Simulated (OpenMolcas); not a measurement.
**Multiconfigurational calculation for Ti²⁺**

Ti²⁺, among 4 point charges of −1 e at 2.01 Å, tetrahedron (Td), whose field is part of the energies. Computed at this level: state-averaged CASSCF, active space 2 electrons in the shell 3d, basis ANO-RCC-VDZP, DKH2 scalar Hamiltonian, spin-orbit coupling by RASSI with atomic mean-field integrals (OpenMolcas).

## Key numbers

- outcome: converged
- energy of the lowest spin-free term: −854.18132 hartree
- energy of the lowest spin-orbit level: −854.18140 hartree
- largest spread among components of a term: 0.0 cm⁻¹
- hardware: 1 CPU thread, shared host
- wall time: 6 s

## Notes

Without dynamic correlation the splittings between terms come out too large, often by 20 to 50 %. Limits: point charges lack covalency, field too small at true ligand charges.

## The input
```
&GATEWAY
Coord
1

Ti 0.0 0.0 0.0
Basis=ANO-RCC-VDZP
Group=NoSym
NoMove
AngMom=0.0 0.0 0.0
AMFI
XField
4 Angstrom 0
1.160474 1.160474 1.160474 -1.000000
1.160474 -1.160474 -1.160474 -1.000000
-1.160474 1.160474 -1.160474 -1.000000
-1.160474 -1.160474 1.160474 -1.000000
&SEWARD
&RASSCF
FileOrb=start.orb
Symmetry=1
Spin=3
nActEl=2 0 0
Inactive=9
Ras2=5
CIRoot=10 10 1
SDav=10
CIMx=300
Iter=120 100
PrWF=0.3
OrbListing=Nothing
MaxOrb=0
>>> COPY $Project.JobIph JOB001
&RASSCF
FileOrb=start.orb
Symmetry=1
Spin=1
nActEl=2 0 0
Inactive=9
Ras2=5
CIRoot=15 15 1
SDav=15
CIMx=300
Iter=120 100
PrWF=0.3
OrbListing=Nothing
MaxOrb=0
>>> COPY $Project.JobIph JOB002
&RASSI
NrOfJobIphs=2 10 15
1 2 3 4 5 6 7 8 9 10
1 2 3 4 5 6 7 8 9 10 11 12 13 14 15
IphNames
JOB001
JOB002
EJob
SpinOrbit
DIPRint=1.0
SOCoupling=1000.0
Subsets=2
Property=9
'ANGMOM' 1 'ANGMOM' 2 'ANGMOM' 3 'MLTPL  1' 1 'MLTPL  1' 2 'MLTPL  1' 3
'AMFI' 1 'AMFI' 2 'AMFI' 3
SOProperty=3
'ANGMOM' 1 'ANGMOM' 2 'ANGMOM' 3
```

The file start.orb holds starting orbitals from an earlier step. A driver script formed the levels outside the program, from RASSI's spin-orbit matrix and the active-space energies, averaged over the components of each term or state.

Launched with:
```bash
OMP_NUM_THREADS=1 MOLCAS_MEM=1689 MOLCAS_PROJECT=a pymolcas a.inp > a.log  # once for each step of the input, in one work folder
```

## Output (extracts)
```
--- SEWARD ---
Basis set label: TI.ANO-RCC...5S4P2D1F.

      Electronic valence basis set:
      ------------------
      Associated Effective Charge  22.000000 au
      Associated Actual Charge     22.000000 au
      Nuclear Model: Point charge

      Shell  nPrim  nBasis  Cartesian Spherical Contaminant
         s      21       5        X
         p      15       4        X
         d      10       2                 X
         f       6       1                 X
                  Relativistic Douglas-Kroll-Hess integrals:
                    - DKH order of Hamiltonian: 2
                    - DKH order of Properties : 0
                  Atomic mean-field integrals
--- RASSCF ---
Wave function specifications:
      -----------------------------

      Number of closed shell electrons          18
      Number of electrons in active shells       2
      Max number of holes in RAS1 space          0
      Max nr of electrons in RAS3 space          0
      Number of inactive orbitals                9
      Number of active orbitals                  5
      Number of secondary orbitals              20
      Spin quantum number                      1.0
      State symmetry                             1
Orbital specifications:
      -----------------------

      Symmetry species                           1
                                                 a
      Frozen orbitals                            0
      Inactive orbitals                          9
      Active orbitals                            5
      RAS1 orbitals                              0
      RAS2 orbitals                              5
      RAS3 orbitals                              0
      Secondary orbitals                        20
      Deleted orbitals                           0
      Number of basis functions                 34
      Number of CSFs                            10
      Number of root(s) required                10
      Iter CI   SX   CI       RASSCF       Energy    max ROT     max BLB   max BLB  Level Ln srch  Step   QN
          iter iter root      energy       change     param      element    value   shift minimum  type update
 Nr of preliminary CI iterations:   1
        1   1    6    0  -854.13481481    0.00E+00  -6.57E-02    8  21 1 -5.14E-02*  0.52   0.00    SX    NO
        2   1    6    0  -854.15039205   -1.56E-02*  2.89E-02    7  20 1  3.19E-02*  0.56   0.00    SX    NO
        3   1    6    0  -854.15226892   -1.88E-03*  1.55E-02   13  18 1  4.25E-03*  0.56   0.00    SX    NO
        4   1    6    0  -854.15268314   -4.14E-04*  8.67E-03   13  18 1  2.34E-03*  0.56   0.00    SX    NO
        5   1    5    0  -854.15279370   -1.11E-04*  9.60E-03   13  18 1  1.31E-03*  0.56   2.15    LS   YES
        6   1    6    0  -854.15283784   -4.41E-05*  1.20E-03    7  20 1 -1.41E-03*  0.56   1.04    QN   YES
        7   1    5    0  -854.15284151   -3.67E-06*  9.65E-04    7  20 1 -4.42E-04*  0.56   1.81    LS   YES
        8   1    5    0  -854.15284243   -9.15E-07* -2.85E-04    9  22 1  3.34E-04*  0.56   1.00    QN   YES
        9   1    4    0  -854.15284261   -1.82E-07* -1.79E-05    8  18 1  6.34E-05   0.56   1.04    QN   YES
       10   1    4    0  -854.15284262   -5.95E-09   1.06E-05    7  17 1  1.64E-05   0.56   1.32    QN   YES
      Convergence after 10 iterations
       11   1    4    0  -854.15284262   -5.91E-10   1.06E-05    7  11 1 -2.51E-06   0.56   1.32    QN   YES
      Natural orbitals and occupation numbers for root  1
      sym 1:  -0.000000  -0.000000   1.000000   0.000000   1.000000
      Natural orbitals and occupation numbers for root  2
      sym 1:   0.734445  -0.000000   0.734445   0.265555   0.265555
      Natural orbitals and occupation numbers for root  3
      sym 1:   0.067592   0.932408  -0.000000   0.067592   0.932408
::    RASSCF root number  1 Total energy:   -854.18132176
::    RASSCF root number  2 Total energy:   -854.17208123
::    RASSCF root number  3 Total energy:   -854.17208123
::    RASSCF root number  4 Total energy:   -854.17208123
::    RASSCF root number  5 Total energy:   -854.16506332
::    RASSCF root number  6 Total energy:   -854.16506332
::    RASSCF root number  7 Total energy:   -854.16506332
::    RASSCF root number  8 Total energy:   -854.11189025
::    RASSCF root number  9 Total energy:   -854.11189025
::    RASSCF root number 10 Total energy:   -854.11189025
--- RASSCF ---
Wave function specifications:
      -----------------------------

      Number of closed shell electrons          18
      Number of electrons in active shells       2
      Max number of holes in RAS1 space          0
      Max nr of electrons in RAS3 space          0
      Number of inactive orbitals                9
      Number of active orbitals                  5
      Number of secondary orbitals              20
      Spin quantum number                      0.0
      State symmetry                             1
Orbital specifications:
      -----------------------

      Symmetry species                           1
                                                 a
      Frozen orbitals                            0
      Inactive orbitals                          9
      Active orbitals                            5
      RAS1 orbitals                              0
      RAS2 orbitals                              5
      RAS3 orbitals                              0
      Secondary orbitals                        20
      Deleted orbitals                           0
      Number of basis functions                 34
      Number of CSFs                            15
      Number of root(s) required                15
      Iter CI   SX   CI       RASSCF       Energy    max ROT     max BLB   max BLB  Level Ln srch  Step   QN
          iter iter root      energy       change     param      element    value   shift minimum  type update
 Nr of preliminary CI iterations:   1
        1   1    5    0  -854.09622832    0.00E+00   1.59E-02   12  25 1 -7.12E-03*  0.56   0.00    SX    NO
        2   1    6    0  -854.09701221   -7.84E-04* -4.11E-03    7  20 1 -8.01E-03*  0.55   0.00    SX    NO
        3   1    5    0  -854.09714423   -1.32E-04*  2.49E-03    7  20 1 -2.34E-03*  0.55   0.00    SX    NO
        4   1    5    0  -854.09717487   -3.06E-05*  1.60E-03    7  20 1 -1.18E-03*  0.55   0.00    SX    NO
        5   1    5    0  -854.09718320   -8.34E-06*  1.87E-03    7  20 1 -5.22E-04*  0.55   2.19    LS   YES
        6   1    5    0  -854.09718668   -3.48E-06*  4.10E-04    7  20 1  2.45E-04*  0.55   1.01    QN   YES
        7   1    5    0  -854.09718702   -3.39E-07*  4.24E-04    7  20 1  9.00E-05   0.55   2.04    LS   YES
        8   1    4    0  -854.09718714   -1.19E-07*  3.84E-05    7  20 1 -7.07E-05   0.55   1.00    QN   YES
        9   1    4    0  -854.09718714   -4.06E-09  -3.28E-06    7  17 1 -1.14E-05   0.55   0.98    QN   YES
      Convergence after  9 iterations
       10   1    4    0  -854.09718714   -1.61E-10  -3.28E-06    7  17 1 -2.47E-06   0.55   0.98    QN   YES
      Natural orbitals and occupation numbers for root  1
      sym 1:   0.002481   0.810236   0.210114   0.810236   0.166933
      Natural orbitals and occupation numbers for root  2
      sym 1:   0.042905   0.810236   0.250538   0.810236   0.086085
      Natural orbitals and occupation numbers for root  3
      sym 1:   0.172176   0.567735   0.273192   0.621681   0.365216
::    RASSCF root number  1 Total energy:   -854.12828301
::    RASSCF root number  2 Total energy:   -854.12828301
::    RASSCF root number  3 Total energy:   -854.11991710
::    RASSCF root number  4 Total energy:   -854.11991710
::    RASSCF root number  5 Total energy:   -854.11991710
::    RASSCF root number  6 Total energy:   -854.09992781
::    RASSCF root number  7 Total energy:   -854.09779434
::    RASSCF root number  8 Total energy:   -854.09779434
::    RASSCF root number  9 Total energy:   -854.09779434
::    RASSCF root number 10 Total energy:   -854.09451428
::    RASSCF root number 11 Total energy:   -854.09451428
::    RASSCF root number 12 Total energy:   -854.09072817
::    RASSCF root number 13 Total energy:   -854.09072817
::    RASSCF root number 14 Total energy:   -854.09072817
::    RASSCF root number 15 Total energy:   -853.98696597
--- RASSI ---
SPIN-FREE ENERGIES:
  (Shifted by EMIN (a.u.) =       -854.1813217591)

 SF State       Relative EMIN(au)   Rel lowest level(eV)    D:o, cm**(-1)      L_eff

     1             0.0000000000        0.0000000000              0.0000         3.0
     2             0.0092405287        0.2514475947           2028.0616         3.0
     3             0.0092405287        0.2514475947           2028.0616         3.0
     4             0.0092405287        0.2514475947           2028.0616         3.0
     5             0.0162584349        0.4424145512           3568.3140         2.9
     6             0.0162584349        0.4424145512           3568.3140         2.9
     7             0.0162584349        0.4424145512           3568.3140         2.9
    11             0.0530387511        1.4432579424          11640.6603         2.1
    12             0.0530387511        1.4432579424          11640.6603         2.1
    13             0.0614046584        1.6709058770          13476.7648         2.1
    14             0.0614046584        1.6709058770          13476.7648         2.1
    15             0.0614046584        1.6709058770          13476.7648         2.1
    10             0.0694315057        1.8893275181          15238.4541         1.0
     8             0.0694315057        1.8893275181          15238.4541         1.0
     9             0.0694315057        1.8893275181          15238.4541         1.0
    16             0.0813939451        2.2148420772          17863.9061         3.9
    17             0.0835274218        2.2728969365          18332.1501         3.9
    18             0.0835274218        2.2728969365          18332.1501         3.9
    19             0.0835274218        2.2728969365          18332.1501         3.9
    20             0.0868074819        2.3621519204          19052.0401         3.8
    21             0.0868074819        2.3621519204          19052.0401         3.8
    22             0.0905935914        2.4651772081          19882.9951         3.9
    23             0.0905935914        2.4651772081          19882.9951         3.9
    24             0.0905935914        2.4651772081          19882.9951         3.9
    25             0.1943557912        5.2886905022          42656.1656         0.1
     Dipole printing threshold changed to   1.00000000E+00

++ Dipole transition strengths (spin-free states):
   -----------------------------------------------
     for osc. strength at least  1.00000000E+00

  ( Max oscillator strength is only    1.9540875798143266E-004 )
--
Eigenvalues of complex Hamiltonian:
   -----------------------------------
  (Shifted by EMIN (a.u.) =       -854.1813217591)

 SO State       Relative EMIN(au)   Rel lowest level(eV)    D:o, cm**(-1)     J-value

     1            -0.0000737384        0.0000000000              0.0000         2.5
     2            -0.0000737384        0.0000000000              0.0000         2.5
     3            -0.0000737384        0.0000000000              0.0000         2.5
     4             0.0089700716        0.2460946078           1984.8869         2.4
     5             0.0091235106        0.2502698949           2018.5628         2.5
     6             0.0091235106        0.2502698949           2018.5628         2.5
     7             0.0091235106        0.2502698949           2018.5628         2.5
     8             0.0092328748        0.2532458457           2042.5655         2.5
     9             0.0092328748        0.2532458457           2042.5655         2.5
    10             0.0093351578        0.2560291083           2065.0140         2.6
    11             0.0093351578        0.2560291083           2065.0140         2.6
    12             0.0093351578        0.2560291083           2065.0140         2.6
    13             0.0158861776        0.4342914394           3502.7967         2.3
    14             0.0158861776        0.4342914394           3502.7967         2.3
    15             0.0158861776        0.4342914394           3502.7967         2.3
    16             0.0159668090        0.4364855308           3520.4932         2.5
    17             0.0159668090        0.4364855308           3520.4932         2.4
    18             0.0167063685        0.4566099704           3682.8078         3.2
    19             0.0167063685        0.4566099704           3682.8078         2.2
    20             0.0167063685        0.4566099704           3682.8078         3.2
    21             0.0170769537        0.4666941064           3764.1418         3.1
    22             0.0530246664        1.4448812008          11653.7528         2.0
    23             0.0530246664        1.4448812008          11653.7528         1.3
    24             0.0613406206        1.6711698421          13478.8938         1.4
    25             0.0613406206        1.6711698421          13478.8938         1.8
    26             0.0613406206        1.6711698421          13478.8938         1.6
    27             0.0688642748        1.8758989042          15130.1450         0.1
    28             0.0691551143        1.8838130505          15193.9769         0.7
    29             0.0691551143        1.8838130505          15193.9769         0.6
    30             0.0691551143        1.8838130505          15193.9769         1.0
    31             0.0697383690        1.8996842196          15321.9865         2.0
    32             0.0697383690        1.8996842196          15321.9865         1.0
    33             0.0697833723        1.9009088209          15331.8636         1.8
    34             0.0697833723        1.9009088209          15331.8636         1.8
    35             0.0697833723        1.9009088209          15331.8636         1.1
    36             0.0813990470        2.2169874319          17881.2095         3.1
    37             0.0835317073        2.2750200757          18349.2744         2.7
    38             0.0835317073        2.2750200757          18349.2744         3.7
    39             0.0835317073        2.2750200757          18349.2744         2.9
    40             0.0868139830        2.3643353476          19069.6506         2.8
    41             0.0868139830        2.3643353476          19069.6506         3.3
Weights of the five most important spin-orbit-free states for each spin-orbit state.

 SO State  Total energy (au)           Spin-free states, spin, and weights
 -------------------------------------------------------------------------------------------------------
    1        -0.000074       1 1.0  0.9924    4 1.0  0.0034    2 1.0  0.0030    3 1.0  0.0011   13 0.0  0.0001
    2        -0.000074       1 1.0  0.9924    3 1.0  0.0034    2 1.0  0.0032    4 1.0  0.0009   15 0.0  0.0000
    3        -0.000074       1 1.0  0.9924    4 1.0  0.0032    3 1.0  0.0030    2 1.0  0.0014   14 0.0  0.0000
    4         0.008970       2 1.0  0.3333    3 1.0  0.3333    4 1.0  0.3333    5 1.0  0.0000    1 1.0  0.0000
    5         0.009124       4 1.0  0.4251    2 1.0  0.2961    3 1.0  0.2648    1 1.0  0.0075    5 1.0  0.0027
    6         0.009124       4 1.0  0.4627    2 1.0  0.2917    3 1.0  0.2316    1 1.0  0.0075    5 1.0  0.0030
    7         0.009124       3 1.0  0.4896    2 1.0  0.3982    4 1.0  0.0982    1 1.0  0.0075    6 1.0  0.0034
    8         0.009233       4 1.0  0.4916    2 1.0  0.3629    3 1.0  0.1255    7 1.0  0.0089    6 1.0  0.0087
    9         0.009233       3 1.0  0.5278    2 1.0  0.2904    4 1.0  0.1617    5 1.0  0.0111    6 1.0  0.0044
   10         0.009335       4 1.0  0.3946    3 1.0  0.3074    2 1.0  0.2926    5 1.0  0.0023    6 1.0  0.0020
   11         0.009335       4 1.0  0.4170    2 1.0  0.3401    3 1.0  0.2376    7 1.0  0.0021    6 1.0  0.0018
   12         0.009335       3 1.0  0.4496    2 1.0  0.3620    4 1.0  0.1831    7 1.0  0.0022    5 1.0  0.0016
```

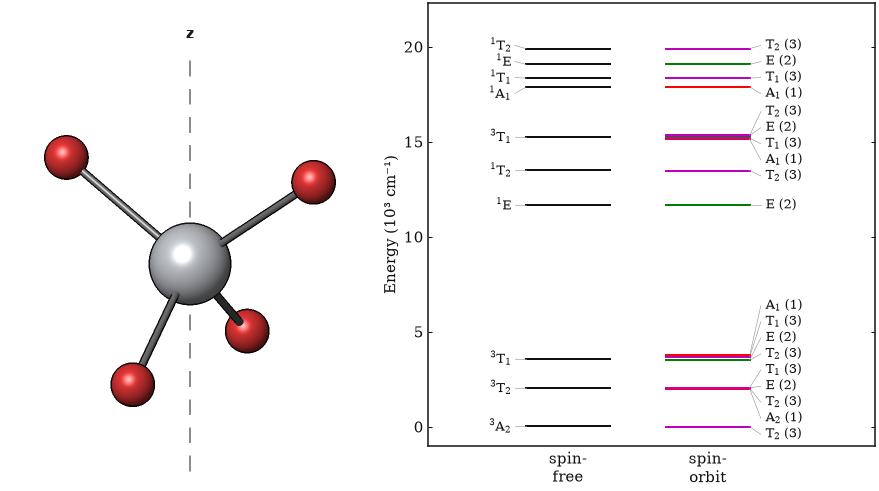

Figure 1. Ti²⁺ (3d²) among 4 point charges of −1 e at 2.01 Å, arranged as: tetrahedron (Td), with its levels. Labels give the representation in O, Td, D4 or D3 as the site allows (double group for half-integer spin) where it could be assigned and, in brackets, the degeneracy; spin-free states, where drawn, share the zero of the spin-orbit levels. The ground level is T₂, 3-fold degenerate, 100 % from states of spin multiplicity 3. The next level lies at 1,980 cm⁻¹ (A₂). The lowest spin-free state is ³A₂, from the free-ion F term; of the same spin there follow at 2,030 cm⁻¹ (³T₂), 3,570 cm⁻¹ (³T₁) and 15,200 cm⁻¹ (³T₁) above it.
